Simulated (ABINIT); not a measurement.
# Quasiparticle gap of Mg2Si (Fm-3m) in ABINIT, part 2 of 3

How does a plane-wave GW calculation on Mg2Si (Fm-3m) run from the first input to the gap?

ABINIT 10.8.3; PBE and many-body steps on it, plane waves. Known limits of the many-body steps: not at the basis limit; mesh may overstate the screening; coarse k mesh.

So far. Step 2 (Ground state): The gap is indirect, with the least direct gap 1.66 eV higher.

### Step 3. Bands along the symmetry lines

Level of this step: DFT, PBE, plane waves, norm-conserving pseudopotentials (ABINIT).

The cheap functional maps the bands first; the places of the edges decide which points the dearer methods must see.

run.abi reads:

```
acell 3*1.0 Angstrom
rprim 
  -0.000000000000 3.175000000000 3.175000000000
  3.175000000000 -0.000000000000 3.175000000000
  3.175000000000 3.175000000000 -0.000000000000
ntypat 2
znucl 12 14
natom 3
typat 1 1 2
xred 
  0.250000000000 0.250000000000 0.250000000000
  0.750000000000 0.750000000000 0.750000000000
  0.000000000000 0.000000000000 0.000000000000
pp_dirpath "pseudos"
pseudos "Mg.upf, Si.upf"
ecut 38
iscf -2
irdden 1
kptopt 0
nkpt 50
kpt 
  0.00000000 0.00000000 0.00000000
  0.06250000 0.00000000 0.06250000
  0.12500000 0.00000000 0.12500000
  0.18750000 0.00000000 0.18750000
  0.25000000 0.00000000 0.25000000
  0.31250000 0.00000000 0.31250000
  0.37500000 0.00000000 0.37500000
  0.43750000 0.00000000 0.43750000
  0.50000000 0.00000000 0.50000000
  0.51562500 0.03125000 0.51562500
  0.53125000 0.06250000 0.53125000
  0.54687500 0.09375000 0.54687500
  0.56250000 0.12500000 0.56250000
  0.57812500 0.15625000 0.57812500
  0.59375000 0.18750000 0.59375000
  0.60937500 0.21875000 0.60937500
  0.62500000 0.25000000 0.62500000
  0.37500000 0.37500000 0.75000000
  0.32812500 0.32812500 0.65625000
  0.28125000 0.28125000 0.56250000
  0.23437500 0.23437500 0.46875000
  0.18750000 0.18750000 0.37500000
  0.14062500 0.14062500 0.28125000
  0.09375000 0.09375000 0.18750000
  0.04687500 0.04687500 0.09375000
  0.00000000 0.00000000 0.00000000
  0.06250000 0.06250000 0.06250000
  0.12500000 0.12500000 0.12500000
  0.18750000 0.18750000 0.18750000
  0.25000000 0.25000000 0.25000000
  0.31250000 0.31250000 0.31250000
  0.37500000 0.37500000 0.37500000
  0.43750000 0.43750000 0.43750000
  0.50000000 0.50000000 0.50000000
  0.50000000 0.46875000 0.53125000
  0.50000000 0.43750000 0.56250000
  0.50000000 0.40625000 0.59375000
  0.50000000 0.37500000 0.62500000
  0.50000000 0.34375000 0.65625000
  0.50000000 0.31250000 0.68750000
  0.50000000 0.28125000 0.71875000
  0.50000000 0.25000000 0.75000000
  0.50000000 0.21875000 0.71875000
  0.50000000 0.18750000 0.68750000
  0.50000000 0.15625000 0.65625000
  0.50000000 0.12500000 0.62500000
  0.50000000 0.09375000 0.59375000
  0.50000000 0.06250000 0.56250000
  0.50000000 0.03125000 0.53125000
  0.50000000 0.00000000 0.50000000
istwfk *1
nband 19
nbdbuf 2
tolwfr 1e-08
nstep 40
prtwf 0
prtvol 0
indata_prefix "in"
outdata_prefix "out"
tmpdata_prefix "tmp"
```

The run is started by

```console
OMP_NUM_THREADS=1 mpirun -n 4 abinit run.abi > log
```

Numbers of over 12 decimals in the logs are rounded to 6 here.

The log of the run:

```text
.Version 10.8.3 of ABINIT. v10.8.2 released Aug 2026.

 Symmetries : space group Fm -3 m (#225); Bravais cF (face-center cubic)
[... echo of the input left out ...]
== DATASET  1 ==================================================================
-   mpi_nproc: 4, omp_nthreads: 1 (-1 if OMP is not activated)

--- !DatasetInfo
iteration_state: {dtset: 1, }
dimensions: {natom: 3, nkpt: 50, mband: 19, nsppol: 1, nspinor: 1, nspden: 1, mpw: 4909, }
cutoff_energies: {ecut:  38.0, pawecutdg:  -1.0, }
electrons: {nelect:   2.40000000E+01, charge:   0.00000000E+00, occopt:   1.00000000E+00, tsmear:   1.00000000E-02, }

 Real(R)+Recip(G) space primitive vectors, cartesian coordinates (Bohr,Bohr^-1):
 R(1)=  0.0000000  5.9998804  5.9998804  G(1)= -0.0833350  0.0833350  0.0833350
 R(2)=  5.9998804  0.0000000  5.9998804  G(2)=  0.0833350 -0.0833350  0.0833350
 R(3)=  5.9998804  5.9998804  0.0000000  G(3)=  0.0833350  0.0833350 -0.0833350
 Unit cell volume ucvol=  4.3197418E+02 bohr^3
 Angles (23,13,12)=  6.00000000E+01  6.00000000E+01  6.00000000E+01 degrees

 getcut: wavevector=  0.0000  0.0000  0.0000  ngfft=  48  48  48
         ecut(hartree)=     38.000   => boxcut(ratio)=   2.03858

--- Pseudopotential description ------------------------------------------------
- Mg Generated using ONCVPSP code by D. R. Hamann
- 12.00000  10.00000  171031                  znucl, zion, pspdat
12 -101130 1 -1 1510                          pspcod,pspxc,lmax,lloc,mmax
     nproj     2     2     0
  pspatm : epsatm=    9.22893308
         --- l  ekb(1:nproj) -->
             0    2.250005   -0.808630
             1   -6.469357   -2.503313
 pspatm: atomic psp has been read  and splines computed

- Si Generated using ONCVPSP code by D. R. Hamann
- 14.00000   4.00000  171031                  znucl, zion, pspdat
12 -101130 2 -1 1510                          pspcod,pspxc,lmax,lloc,mmax
     nproj     2     2     2
  pspatm : epsatm=    9.34321561
         --- l  ekb(1:nproj) -->
             0    5.168965    0.829883
[...]
pspatm: atomic psp has been read  and splines computed

--------------------------------------------------------------------------------

================================================================================
 prteigrs : about to open file out_EIG
 Non-SCF case, kpt    1 (  0.00000  0.00000  0.00000), residuals and eigenvalues=
  2.82E-09  4.71E-09  7.72E-10  2.64E-09  5.81E-09  1.37E-09  3.16E-09  6.85E-09
  2.23E-09  1.63E-09  6.77E-09  5.27E-09  7.30E-09  1.52E-09  2.74E-09  3.07E-09
[...]
-2.6410E+00 -2.6409E+00 -1.4200E+00 -1.4200E+00 -1.4200E+00 -1.4195E+00
 -1.4195E+00 -1.4195E+00 -1.8403E-01  1.5113E-01  1.5113E-01  1.5113E-01
  2.1953E-01  2.4535E-01  2.4535E-01  2.4535E-01  3.5959E-01  3.5959E-01
  3.8915E-01
 Non-SCF case, kpt    2 (  0.06250  0.00000  0.06250), residuals and eigenvalues=
  2.61E-09  4.21E-09  2.08E-09  3.65E-09  3.04E-09  4.01E-09  5.77E-09  2.37E-09
[...]
3.9846E-01
 Non-SCF case, kpt    3 (  0.12500  0.00000  0.12500), residuals and eigenvalues=
[...]
4.2985E-01
[...]
Non-SCF case, kpt   49 (  0.50000  0.03125  0.53125), residuals and eigenvalues=
[...]
4.7995E-01
 Non-SCF case, kpt   50 (  0.50000  0.00000  0.50000), residuals and eigenvalues=
[...]
-1.4195E+00 -1.4194E+00 -1.1089E-01 -1.1992E-02  7.9562E-02  7.9562E-02
  1.5858E-01  1.6609E-01  4.4282E-01  4.4282E-01  4.6018E-01  4.6018E-01
  4.7538E-01

--- !ResultsGS
iteration_state: {dtset: 1, }
comment   : Summary of ground state results
lattice_vectors:
- [ -0.0000000,   5.9998804,   5.9998804, ]
- [  5.9998804,  -0.0000000,   5.9998804, ]
- [  5.9998804,   5.9998804,  -0.0000000, ]
lattice_lengths: [   8.48511,    8.48511,    8.48511, ]
lattice_angles: [ 60.000,  60.000,  60.000, ] # degrees, (23, 13, 12)
lattice_volume:   4.3197418E+02
convergence: {deltae:  0.000E+00, res2:  0.000E+00, residm:  9.983E-09, diffor:  0.000E+00, }
etotal    :  -1.23040071E+02
entropy   :   0.00000000E+00
fermie    :   1.51128634E-01
cartesian_stress_tensor: null
pressure_GPa: null
xred      :
- [  2.5000E-01,   2.5000E-01,   2.5000E-01, Mg]
- [  7.5000E-01,   7.5000E-01,   7.5000E-01, Mg]
- [  0.0000E+00,   0.0000E+00,   0.0000E+00, Si]
cartesian_forces: null
force_length_stats: {min: null, max: null, mean: null, }

 Integrated electronic density in atomic spheres:
 ------------------------------------------------
 Atom  Sphere_radius  Integrated_density
[...]
================================================================================

 ----iterations are completed or convergence reached----

 Mean square residual over all n,k,spin=   41.649E-10; max=  99.828E-10
 reduced coordinates (array xred) for    3 atoms
[...]
cartesian coordinates (angstrom) at end:
    1      1.587500     1.587500     1.587500
    2      4.762500     4.762500     4.762500
    3      0.000000     0.000000     0.000000
 length scales=  1.889726125908  1.889726125908  1.889726125908 bohr
              =  1.000000000000  1.000000000000  1.000000000000 angstroms
 prteigrs : about to open file out_EIG
 Eigenvalues (hartree) for nkpt=  50  k points:
 kpt#   1, nband= 19, wtk=  1.00000, kpt=  0.0000  0.0000  0.0000 (reduced coord)
[...]
kpt#   2, nband= 19, wtk=  1.00000, kpt=  0.0625  0.0000  0.0625 (reduced coord)
[...]
kpt#   3, nband= 19, wtk=  1.00000, kpt=  0.1250  0.0000  0.1250 (reduced coord)
[...]
kpt#  49, nband= 19, wtk=  1.00000, kpt=  0.5000  0.0313  0.5313 (reduced coord)
[...]
0.44354    0.46027    0.47995
 kpt#  50, nband= 19, wtk=  1.00000, kpt=  0.5000  0.0000  0.5000 (reduced coord)
  -2.64096   -2.64092   -1.42018   -1.42010   -1.42010   -1.41945   -1.41945   -1.41940
  -0.11089   -0.01199    0.07956    0.07956    0.15858    0.16609    0.44282    0.44282
   0.46018    0.46018    0.47538

== END DATASET(S) ==============================================================
================================================================================

 -outvars: echo values of variables after computation  --------
            nband          19
             nkpt          50
          spgroup         225
 [... the other variables as echoed above ...]

 Calculation completed.
```

Wall time 17 s (4 MPI ranks of Arm Neoverse V1, shared host); peak memory 0.33 GiB; 68 s of CPU time.

This step gave:

* gap: 0.2027 eV
* k of the valence top: 0, 0, 0
* k of the conduction bottom: 0.5, 0, 0.5
* least direct gap: 1.861 eV

The gap is 0.203 eV, as in the run before at this level.

Electronic bands along the path, in eV, zero at the top of the highest filled band:

| point | band 9 | band 10 | band 11 | band 12 | band 13 | band 14 | band 15 | band 16 |
| --- | --- | --- | --- | --- | --- | --- | --- | --- |
| Γ | -9.12 | 0.00 | 0.00 | 0.00 | 1.86 | 2.56 | 2.56 | 2.56 |
| X | -7.13 | -4.44 | -1.95 | -1.95 | 0.20 | 0.41 | 7.94 | 7.94 |
| U | -7.15 | -4.01 | -3.44 | -1.63 | 0.70 | 2.98 | 5.86 | 6.08 |
| jump to K | -7.15 | -4.01 | -3.44 | -1.63 | 0.70 | 2.98 | 5.86 | 6.08 |
| Γ | -9.12 | 0.00 | 0.00 | 0.00 | 1.86 | 2.56 | 2.56 | 2.56 |
| L | -7.69 | -4.76 | -0.70 | -0.70 | 1.25 | 2.55 | 2.55 | 5.01 |
| W | -7.08 | -3.60 | -3.60 | -2.66 | 2.67 | 3.57 | 3.57 | 3.90 |
| X | -7.13 | -4.44 | -1.95 | -1.95 | 0.20 | 0.41 | 7.94 | 7.94 |

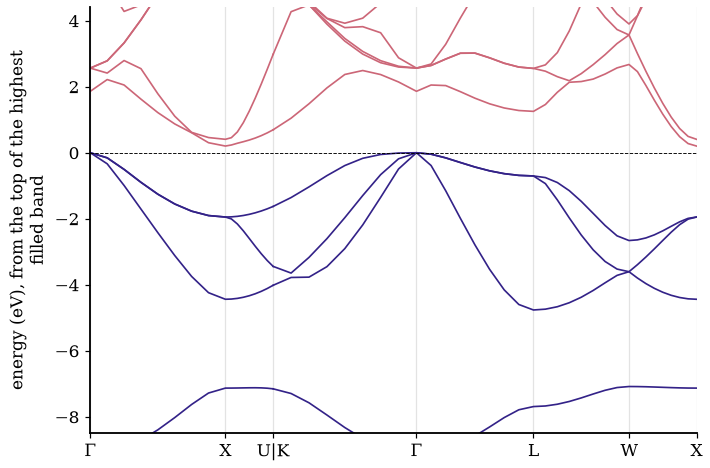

Electronic bands along the path; lines of filled and empty bands in two colours.

### Step 4. Empty states on the mesh, 4×4×4 mesh, 254 bands

The sums over transitions need many empty states on a uniform mesh; this step solves for them.

run.abi reads:

```
acell 3*1.0 Angstrom
rprim 
  -0.000000000000 3.175000000000 3.175000000000
  3.175000000000 -0.000000000000 3.175000000000
  3.175000000000 3.175000000000 -0.000000000000
ntypat 2
znucl 12 14
natom 3
typat 1 1 2
xred 
  0.250000000000 0.250000000000 0.250000000000
  0.750000000000 0.750000000000 0.750000000000
  0.000000000000 0.000000000000 0.000000000000
pp_dirpath "pseudos"
pseudos "Mg.upf, Si.upf"
ecut 38
ngkpt 4 4 4
nshiftk 1
shiftk 0 0 0
kptopt 1
chksymbreak 0
irdden 1
istwfk *1
nband 254
prtvol 0
optdriver 6
gwr_task "HDIAGO"
paral_kgb 0
occopt 1
indata_prefix "in"
outdata_prefix "out"
tmpdata_prefix "tmp"
```

The log of the run:

```text
[banner, memory and clock lines left out]
.Version 10.8.3 of ABINIT. v10.8.2 released Aug 2026.

 Symmetries : space group Fm -3 m (#225); Bravais cF (face-center cubic)
[... echo of the input left out ...]
== DATASET  1 ==================================================================
-   mpi_nproc: 4, omp_nthreads: 1 (-1 if OMP is not activated)

--- !DatasetInfo
iteration_state: {dtset: 1, }
dimensions: {natom: 3, nkpt: 8, mband: 254, nsppol: 1, nspinor: 1, nspden: 1, mpw: 4909, }
cutoff_energies: {ecut:  38.0, pawecutdg:  -1.0, }
electrons: {nelect:   2.40000000E+01, charge:   0.00000000E+00, occopt:   1.00000000E+00, tsmear:   1.00000000E-02, }

.Using double precision arithmetic; gwpc =  8

- Reading GS density from: in_DEN

--- Pseudopotential description ------------------------------------------------
- Mg Generated using ONCVPSP code by D. R. Hamann
- 12.00000  10.00000  171031                  znucl, zion, pspdat
12 -101130 1 -1 1510                          pspcod,pspxc,lmax,lloc,mmax
     nproj     2     2     0
  pspatm : epsatm=    9.22893308
         --- l  ekb(1:nproj) -->
             0    2.250005   -0.808630
             1   -6.469357   -2.503313
 pspatm: atomic psp has been read  and splines computed

- Si Generated using ONCVPSP code by D. R. Hamann
- 14.00000   4.00000  171031                  znucl, zion, pspdat
12 -101130 2 -1 1510                          pspcod,pspxc,lmax,lloc,mmax
     nproj     2     2     2
  pspatm : epsatm=    9.34321561
         --- l  ekb(1:nproj) -->
             0    5.168965    0.829883
             1    2.571282    0.578307
             2   -2.427311   -0.488097
 pspatm: atomic psp has been read  and splines computed

   6.67225963E+02                                ecore*ucvol(ha*bohr**3)

 Total charge density [el/Bohr^3]
)     Maximum=    3.3929E+00  at reduced coord.    0.7292    0.7708    0.7917
)     Minimum=    1.5886E-03  at reduced coord.    0.0000    0.0000    0.0000
   Integrated=    2.4000E+01

 === KS gaps after direct diagonalization ===
 Indirect band gap semiconductor
 Fundamental gap:     0.203 (eV)
   VBM:     4.112 (eV) at k: [ 0.0000E+00,  0.0000E+00,  0.0000E+00]
   CBM:     4.315 (eV) at k: [ 5.0000E-01,  5.0000E-01,  0.0000E+00]
 Direct gap:         1.861 (eV) at k: [ 0.0000E+00,  0.0000E+00,  0.0000E+00]

== END DATASET(S) ==============================================================

 -outvars: echo values of variables after computation  --------
           etotal      0.0000000000E+00
            nband         254
             nkpt           8
          spgroup         225
 [... the other variables as echoed above ...]

 Calculation completed.
```

The job ended after 2.5 min (4 MPI ranks; peak memory 5.3 GiB; 10 min of CPU time).

This step gave:

```yaml
gap: 0.2028 eV
k_of_the_valence_top: 0, 0, 0
k_of_the_conduction_bottom: 0.5, 0.5, 0
least_direct_gap: 1.861 eV
k_points_computed: 8
lowest_point_of_the_top_converged_band_above_the_valence_top: 125.2085 eV
```

On this mesh the gap is 0.203 eV.

### Step 5. Screening, 4×4×4 mesh, 246 bands, screening to 195.9 eV

The RPA dielectric matrix is built and inverted for each q.

This step: RPA screening on PBE, plane waves, norm-conserving pseudopotentials.

Changes to run.abi since step 4:

```diff
@@ -21,10 +21,11 @@
 chksymbreak 0
-irdden 1
 istwfk *1
-nband 254
-prtvol 0
-optdriver 6
-gwr_task "HDIAGO"
-paral_kgb 0
 occopt 1
+irdwfk 1
+optdriver 3
+nband 246
+ecuteps 7.2
+inclvkb 2
+awtr 1
+symchi 1
 indata_prefix "in"
```

The log of the run:

```text
.Version 10.8.3 of ABINIT. v10.8.2 released Aug 2026.

 Symmetries : space group Fm -3 m (#225); Bravais cF (face-center cubic)
[... echo of the input left out ...]
== DATASET  1 ==================================================================
-   mpi_nproc: 4, omp_nthreads: 1 (-1 if OMP is not activated)

--- !DatasetInfo
iteration_state: {dtset: 1, }
dimensions: {natom: 3, nkpt: 8, mband: 246, nsppol: 1, nspinor: 1, nspden: 1, mpw: 4909, }
cutoff_energies: {ecut:  38.0, pawecutdg:  -1.0, }
electrons: {nelect:   2.40000000E+01, charge:   0.00000000E+00, occopt:   1.00000000E+00, tsmear:   1.00000000E-02, }

 SCREENING: Calculation of the susceptibility and dielectric matrices

 Based on a program developped by R.W. Godby, V. Olevano, G. Onida, and L. Reining.
 Incorporated in ABINIT by V. Olevano, G.-M. Rignanese, and M. Torrent.
.Using double precision arithmetic ; gwpc =  8

[... cell and pseudopotentials left out ...]
--------------------------------------------------------------------------------

 ==== K-mesh for the wavefunctions ====
 Number of points in the irreducible wedge :     8
[... list of points left out ...]
 Together with 48 symmetry operations and time-reversal symmetry
 yields    64 points in the full Brillouin Zone.

 ==== Q-mesh for the screening function ====
 Number of points in the irreducible wedge :     8
[... list of points left out ...]
 Together with 48 symmetry operations and time-reversal symmetry
 yields    64 points in the full Brillouin Zone.

 setmesh: FFT mesh size selected  =    36x   36x   36
          total number of points  =        46656

 vcoul_init : cutoff-mode = AUXILIARY_FUNCTION
 q-points for optical limit:   1
     1)      0.000010    0.000020    0.000030

- screening: taking advantage of time-reversal symmetry
- Maximum band index for partially occupied states nbvw = 12
- Remaining bands to be divided among processors   nbcw = 234
- Number of bands treated by each node ~58

 Number of electrons calculated from density =   24.0000; Expected =   24.0000
 average of density, n =  0.055559
 r_s =    1.6257
 omega_plasma =   22.7370 [eV]

 calculating chi0 at frequencies [eV] :
  1    0.000000E+00    0.000000E+00
  2    0.000000E+00    2.273696E+01

--------------------------------------------------------------------------------
  q-point number  1        q = ( 0.000000, 0.000000, 0.000000) [r.l.u.]
--------------------------------------------------------------------------------
[... chi0 elements left out ...]
 For q-point:  0.000010 0.000020 0.000030
  dielectric constant =  27.7265
  dielectric constant without local fields =  31.6028

  Average fulfillment of the sum rule on Im[epsilon] for q-point    1 :     73.73  [%]
[... wings left out ...]
  q-point number  2        q = ( 0.250000, 0.000000, 0.000000) [r.l.u.]
--------------------------------------------------------------------------------
[... chi0 elements left out ...]
  Average fulfillment of the sum rule on Im[epsilon] for q-point    2 :     79.13  [%]

 [... 6 further q-points ...]
```

It took 2.6 min on 4 MPI ranks; peak memory 2.2 GiB.

Numbers from this step:

```yaml
eps_infinity_with_local_fields_on_this_mesh_along_the_program_s_q_direction: 27.73
the_same_without_local_fields: 31.60
plasma_frequency: 22.74 eV
plane_waves_in_the_screening_matrix: 411
```

Local fields lower ε∞ by 12 %.

[end of part 2 of 3]

[Paths, hosts, dates, memory and timing lines, banners, echoed tables and standing remarks are left out of the program output.]

[Logs are printed without paths, hosts, clocks, repeated set-up lines and the standing remarks that a program may print on its own settings, such as how far it seeks lower states.]

[Runs of the session that timed out or met a known fault of the program may be left out.]

[Hosts, paths, dates, database ids (printed as entryN), source tags and the programs' standing remarks are cut or masked in the printed files.]

[G0W0 gaps are taken among the corrected bands and points alone; a level outside them can change the order at an edge.]

[Where the unnamed code stands beside ABINIT at settings called matched, ABINIT's density can come from a denser mesh and the files from another edition; pairs whose starting gaps differed by over 0.03 eV were left out, so agreement reads better than it is.]
